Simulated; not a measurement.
# C₄H₅ClO: a spread of methods and bases

Aim: run C₄H₅ClO under a spread of inputs, and see what each costs and gives.

The runs use an electronic-structure code, Gaussian basis; the settings change from run to run.

## (1) The relaxed structure

The geometry comes from an earlier relaxation with PBE0-D4 in a triple-zeta def2 set; it is a stationary point, not always the lowest conformer.

SMILES `C=C(C)C(=O)Cl`, 11 atoms, charge 0, spin multiplicity 1.

Atoms are counted from 1 here; the program's logs count them from 0.

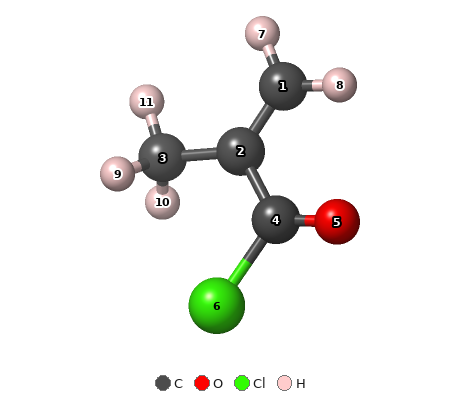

The geometry (carbon dark grey, oxygen red, chlorine green, hydrogen pink); atoms are numbered from 1 in the order of the file.

## (2) B3LYP5/def2-mTZVP

Set apart from the defaults: density fitting with def2-universal-jkfit.

in.yaml reads:

```yaml
crystal:
  periodic: [false, false, false]
  atoms:
    - {symbol: C, position_ang: [-0.482697, -1.246350, -0.718714]}
    - {symbol: C, position_ang: [-0.110105, -0.114919, -0.121336]}
    - {symbol: C, position_ang: [1.019023, -0.023903, 0.849261]}
    - {symbol: C, position_ang: [-0.903964, 1.090674, -0.484320]}
    - {symbol: O, position_ang: [-1.815742, 1.139941, -1.237424]}
    - {symbol: Cl, position_ang: [-0.369371, 2.585299, 0.340731]}
    - {symbol: H, position_ang: [0.034115, -2.177740, -0.519373]}
    - {symbol: H, position_ang: [-1.310494, -1.258615, -1.416494]}
    - {symbol: H, position_ang: [0.679290, 0.339857, 1.821275]}
    - {symbol: H, position_ang: [1.786353, 0.671350, 0.502300]}
    - {symbol: H, position_ang: [1.473593, -1.005595, 0.984082]}
basis:
  gaussian: {orbitals: def2-mTZVP, fitting: {mean_field: def2-universal-jkfit}}
hamiltonian: {xc: {name: B3LYP5}}
```

Started as:

```sh
$ dft run in.yaml --threads 4 --pin off --events-out ev --progress --plain --max-ram 10444MiB
```

What it wrote:

```text
Functional definition: B3LYP5
  name "B3LYP5"
  cite "Stephens, Devlin, Chabalowski & Frisch, J. Phys. Chem. 98, 11623 (1994) doi:10.1021/j100096a001"
  cite "Becke, Phys. Rev. A 38, 3098 (1988) doi:10.1103/PhysRevA.38.3098"
  cite "Lee, Yang & Parr, Phys. Rev. B 37, 785 (1988) doi:10.1103/PhysRevB.37.785"
  cite "Vosko, Wilk & Nusair, Can. J. Phys. 58, 1200 (1980) doi:10.1139/p80-159"
  parameter a0 = 0.2
  parameter ax = 0.72
  parameter ac = 0.81
  exchange = (1 - a0 - ax)*slater_x + ax*b88_x + a0*exact_x
  correlation = (1 - ac)*vwn5_c + ac*lyp_c
595 factors; integrals over basis functions are off by at most 8.8e-1 eV
mean field evaluation 1: about -18784.7625 eV, gradient 7.3e1 eV
mean field evaluation 2: about -18764.7683 eV, gradient 1.2e2 eV
mean field evaluation 4: about -18795.9362 eV, gradient 7.4e0 eV
mean field evaluation 8: about -18796.0499 eV, gradient 8.8e-2 eV
mean field evaluation 16: about -18796.0497 eV, gradient 2.9e-5 eV
mean field -18796.04965127 eV, -690.7420842643 hartree, gradient 2.9e-5 eV, S^2 0.000000; 0 other end points of the search recorded, 0 dependent functions left out
reference -18796.04992809 eV, -690.7420944370 hartree; 27, 27 occupied and 110, 110 virtual orbitals, 595 factors
Total energy: -18796.04992809 eV, -690.7420944370 hartree
```

It took 0.85 s on 4 threads of Intel Xeon Platinum 8488C, shared host.

## (3) revPBE/def2-SVP

This run has atoms shaken by 0.08 Å, D3(BJ) with three-body dispersion.

in.yaml reads:

```yaml
crystal:
  periodic: [false, false, false]
  atoms:
    - {symbol: C, position_ang: [-0.465489, -1.153141, -0.600816]}
    - {symbol: C, position_ang: [-0.120308, -0.058209, -0.146591]}
    - {symbol: C, position_ang: [1.149516, -0.114016, 0.942511]}
    - {symbol: C, position_ang: [-0.873819, 1.066844, -0.455830]}
    - {symbol: O, position_ang: [-1.747013, 1.257487, -1.255701]}
    - {symbol: Cl, position_ang: [-0.363880, 2.711197, 0.360799]}
    - {symbol: H, position_ang: [0.033220, -2.166623, -0.562343]}
    - {symbol: H, position_ang: [-1.258100, -1.316465, -1.390274]}
    - {symbol: H, position_ang: [0.721066, 0.380738, 1.746006]}
    - {symbol: H, position_ang: [1.745769, 0.546699, 0.610948]}
    - {symbol: H, position_ang: [1.493525, -1.040785, 0.904573]}
basis:
  gaussian: {orbitals: def2-SVP}
hamiltonian: {xc: {name: revPBE}, dispersion: d3bjatm}
output: {forces: true}
```

Launched as before.

What it wrote, cut to the lines that bear on the results:

```text
Functional definition: revPBE
  name "revPBE"
  cite "Zhang & Yang, Phys. Rev. Lett. 80, 890 (1998) doi:10.1103/PhysRevLett.80.890"
  cite "Perdew, Burke & Ernzerhof, Phys. Rev. Lett. 77, 3865 (1996) doi:10.1103/PhysRevLett.77.3865"
[...]
1260 factors; their error is unknown
[...]
mean field -18783.90729043 eV, -690.2958607337 hartree, gradient 1.7e-5 eV, S^2 0.000000; 0 other end points of the search recorded, 0 dependent functions left out
[...]
reference -18783.90732663 eV, -690.2958620638 hartree; 27, 27 occupied and 86, 86 virtual orbitals, 1260 factors
Total energy: -18784.58813737 eV, -690.3208813973 hartree
Atom 0 at    -0.465489    -1.153141    -0.600816 Å, force    -3.054833    -9.633530    -5.678282 eV/Å
Atom 1 at    -0.120308    -0.058209    -0.146591 Å, force     5.961201     3.837682     6.150567 eV/Å
Atom 2 at     1.149516    -0.114016     0.942511 Å, force    -8.015678     0.360622    -1.736211 eV/Å
Atom 3 at    -0.873819     1.066844    -0.455830 Å, force    -1.533017     4.687055    -1.063465 eV/Å
Atom 4 at    -1.747013     1.257487    -1.255701 Å, force    -0.388833    -1.024081    -0.220444 eV/Å
Atom 5 at    -0.363880     2.711197     0.360799 Å, force     0.450152    -0.674700     0.442129 eV/Å
Atom 6 at     0.033220    -2.166623    -0.562343 Å, force     0.150181     0.939157     0.823449 eV/Å
Atom 7 at    -1.258100    -1.316465    -1.390274 Å, force     0.027844     0.729326     0.705381 eV/Å
Atom 8 at     0.721066     0.380738     1.746006 Å, force    -0.859234     0.255094     2.912493 eV/Å
Atom 9 at     1.745769     0.546699     0.610948 Å, force     5.570734     5.257197    -2.959022 eV/Å
Atom 10 at     1.493525    -1.040785     0.904573 Å, force     1.691483    -4.733821     0.623405 eV/Å
Dipole moment:     0.327301    -0.677930     0.101162 e Å
```

Run time: 0.8 s. Hardware: 4 threads of Intel Xeon Platinum 8488C, shared host.

Largest force 11.592 eV/Å, dipole 3.65 D.

## (4) PBE/def2-TZVPD

Options: atoms shaken by 0.08 Å, the search for lower states set to off.

in.yaml reads:

```yaml
crystal:
  periodic: [false, false, false]
  atoms:
    - {symbol: C, position_ang: [-0.507600, -1.255016, -0.761321]}
    - {symbol: C, position_ang: [0.079610, -0.132036, -0.080061]}
    - {symbol: C, position_ang: [1.077234, 0.008025, 0.823074]}
    - {symbol: C, position_ang: [-0.964740, 1.116725, -0.489389]}
    - {symbol: O, position_ang: [-1.931826, 1.201217, -1.250791]}
    - {symbol: Cl, position_ang: [-0.381146, 2.642045, 0.333554]}
    - {symbol: H, position_ang: [0.059787, -2.142764, -0.716240]}
    - {symbol: H, position_ang: [-1.480399, -1.266451, -1.458609]}
    - {symbol: H, position_ang: [0.822117, 0.186790, 1.866855]}
    - {symbol: H, position_ang: [1.766932, 0.598609, 0.493845]}
    - {symbol: H, position_ang: [1.508692, -1.069470, 0.970414]}
basis:
  gaussian: {orbitals: def2-TZVPD}
hamiltonian: {xc: {name: PBE}}
scf: {lower_state_search: off}
```

The command is unchanged.

What it wrote, cut to the lines that bear on the results:

```text
Functional definition: PBE
  name "PBE"
  cite "Perdew, Burke & Ernzerhof, Phys. Rev. Lett. 77, 3865 (1996) doi:10.1103/PhysRevLett.77.3865"
  parent pbe
[...]
1415 factors; their error is unknown
[...]
mean field -18787.05468925 eV, -690.4115255068 hartree, gradient 2.2e-6 eV, S^2 0.000000; 0 other end points of the search recorded, 0 dependent functions left out
reference -18787.05475439 eV, -690.4115279007 hartree; 27, 27 occupied and 252, 252 virtual orbitals, 1415 factors
Total energy: -18787.05475439 eV, -690.4115279007 hartree
Checks for a lower state left out: stability, starts, cluster_reference, orbital_swaps, neighbouring_geometries, increment
```

It took 1.4 s on 4 threads of Intel Xeon Platinum 8488C, shared host; peak memory 0.41 GiB.

## (5) rPW86-PBE/aug-cc-pVTZ

Options: charge -1, multiplicity 2, the search for lower states set to full.

in.yaml reads:

```yaml
crystal:
  periodic: [false, false, false]
  atoms:
    - {symbol: C, position_ang: [-0.482697, -1.246350, -0.718714]}
    - {symbol: C, position_ang: [-0.110105, -0.114919, -0.121336]}
    - {symbol: C, position_ang: [1.019023, -0.023903, 0.849261]}
    - {symbol: C, position_ang: [-0.903964, 1.090674, -0.484320]}
    - {symbol: O, position_ang: [-1.815742, 1.139941, -1.237424]}
    - {symbol: Cl, position_ang: [-0.369371, 2.585299, 0.340731]}
    - {symbol: H, position_ang: [0.034115, -2.177740, -0.519373]}
    - {symbol: H, position_ang: [-1.310494, -1.258615, -1.416494]}
    - {symbol: H, position_ang: [0.679290, 0.339857, 1.821275]}
    - {symbol: H, position_ang: [1.786353, 0.671350, 0.502300]}
    - {symbol: H, position_ang: [1.473593, -1.005595, 0.984082]}
basis:
  gaussian: {orbitals: aug-cc-pVTZ}
total_charge: -1
magnetization: {spin_polarized: true, initial_magnetization: 1}
hamiltonian: {xc: {name: rPW86-PBE}}
scf: {lower_state_search: full}
output: {forces: true}
```

Same command.

What it wrote, cut to the lines that bear on the results:

```text
Functional definition: rPW86-PBE
  name "rPW86-PBE"
  cite "Murray, Lee & Langreth, J. Chem. Theory Comput. 5, 2754 (2009) doi:10.1021/ct900365q"
  cite "Perdew, Burke & Ernzerhof, Phys. Rev. Lett. 77, 3865 (1996) doi:10.1103/PhysRevLett.77.3865"
  parent pbe
[...]
1671 factors; their error is unknown
[...]
mean field -18826.10779769 eV, -691.8467007710 hartree, gradient 1.5e-6 eV, S^2 0.752725; 23 other end points of the search recorded, 0 dependent functions left out
[...]
reference -18826.10794283 eV, -691.8467061047 hartree; 28, 27 occupied and 367, 368 virtual orbitals, 1671 factors
Total energy: -18826.10794283 eV, -691.8467061047 hartree
Atom 0 at    -0.482697    -1.246350    -0.718714 Å, force    -0.479128    -2.423896    -0.970602 eV/Å
Atom 1 at    -0.110105    -0.114919    -0.121336 Å, force    -0.510599     3.368824     0.348659 eV/Å
Atom 2 at     1.019023    -0.023903     0.849261 Å, force     0.049638     0.000960    -0.023986 eV/Å
Atom 3 at    -0.903964     1.090674    -0.484320 Å, force     3.432711    -2.917184     2.094133 eV/Å
Atom 4 at    -1.815742     1.139941    -1.237424 Å, force    -3.391028     0.487239    -2.706597 eV/Å
Atom 5 at    -0.369371     2.585299     0.340731 Å, force     0.540221     1.817040     0.927458 eV/Å
Atom 6 at     0.034115    -2.177740    -0.519373 Å, force     0.060433    -0.190630    -0.029280 eV/Å
Atom 7 at    -1.310494    -1.258615    -1.416494 Å, force    -0.051650    -0.085022    -0.034271 eV/Å
Atom 8 at     0.679290     0.339857     1.821275 Å, force     0.030385     0.048304     0.299644 eV/Å
Atom 9 at     1.786353     0.671350     0.502300 Å, force     0.201982     0.089590     0.025943 eV/Å
Atom 10 at     1.473593    -1.005595     0.984082 Å, force     0.117035    -0.195224     0.068897 eV/Å
Dipole moment:     0.444118     0.229038     0.104731 e Å
```

Wall time 4.4 min (4 threads of Intel Xeon Platinum 8488C, shared host); peak memory 2.7 GiB.

Largest force 4.968 eV/Å, ⟨S²⟩ 0.753.

## (6) BHLYP/def2-mTZVPP

in.yaml, as its differences from that of step 5:

```diff
@@ -15,7 +15,4 @@
 basis:
-  gaussian: {orbitals: aug-cc-pVTZ}
-total_charge: -1
-magnetization: {spin_polarized: true, initial_magnetization: 1}
-hamiltonian: {xc: {name: rPW86-PBE}}
-scf: {lower_state_search: full}
+  gaussian: {orbitals: def2-mTZVPP}
+hamiltonian: {xc: {name: BHLYP}}
 output: {forces: true}
```

The command is unchanged.

What it wrote, cut to the lines that bear on the results:

```text
Functional definition: BHLYP
  name "BHLYP"
  cite "Becke, J. Chem. Phys. 98, 1372 (1993) doi:10.1063/1.464304"
  cite "Becke, Phys. Rev. A 38, 3098 (1988) doi:10.1103/PhysRevA.38.3098"
  cite "Lee, Yang & Parr, Phys. Rev. B 37, 785 (1988) doi:10.1103/PhysRevB.37.785"
[...]
1401 factors; integrals over basis functions are off by at most 1.0e-3 eV
[...]
mean field -18797.42131635 eV, -690.7924920260 hartree, gradient 3.9e-5 eV, S^2 0.000000; 0 other end points of the search recorded, 0 dependent functions left out
[...]
reference -18797.42149470 eV, -690.7924985805 hartree; 27, 27 occupied and 125, 125 virtual orbitals, 1401 factors
Total energy: -18797.42149470 eV, -690.7924985805 hartree
Atom 0 at    -0.482697    -1.246350    -0.718714 Å, force     0.054082     0.203062     0.096444 eV/Å
Atom 1 at    -0.110105    -0.114919    -0.121336 Å, force    -0.249917    -0.448822    -0.322491 eV/Å
Atom 2 at     1.019023    -0.023903     0.849261 Å, force     0.242436     0.056728     0.217712 eV/Å
Atom 3 at    -0.903964     1.090674    -0.484320 Å, force    -0.586089    -0.110034    -0.519928 eV/Å
Atom 4 at    -1.815742     1.139941    -1.237424 Å, force     0.686685    -0.021785     0.571168 eV/Å
Atom 5 at    -0.369371     2.585299     0.340731 Å, force    -0.038331     0.148163     0.005131 eV/Å
Atom 6 at     0.034115    -2.177740    -0.519373 Å, force    -0.151547     0.257078    -0.062262 eV/Å
Atom 7 at    -1.310494    -1.258615    -1.416494 Å, force     0.238157    -0.018037     0.195119 eV/Å
Atom 8 at     0.679290     0.339857     1.821275 Å, force     0.088157    -0.114372    -0.227512 eV/Å
Atom 9 at     1.786353     0.671350     0.502300 Å, force    -0.170819    -0.191830     0.081142 eV/Å
Atom 10 at     1.473593    -1.005595     0.984082 Å, force    -0.112815     0.239849    -0.034523 eV/Å
Dipole moment:     0.403363    -0.530246     0.205173 e Å
```

It took 1.9 s on 4 threads of Intel Xeon Platinum 8488C, shared host; peak memory 0.36 GiB.

Largest force 0.893 eV/Å, dipole 3.35 D.

(Continued in part 2 of 2.)
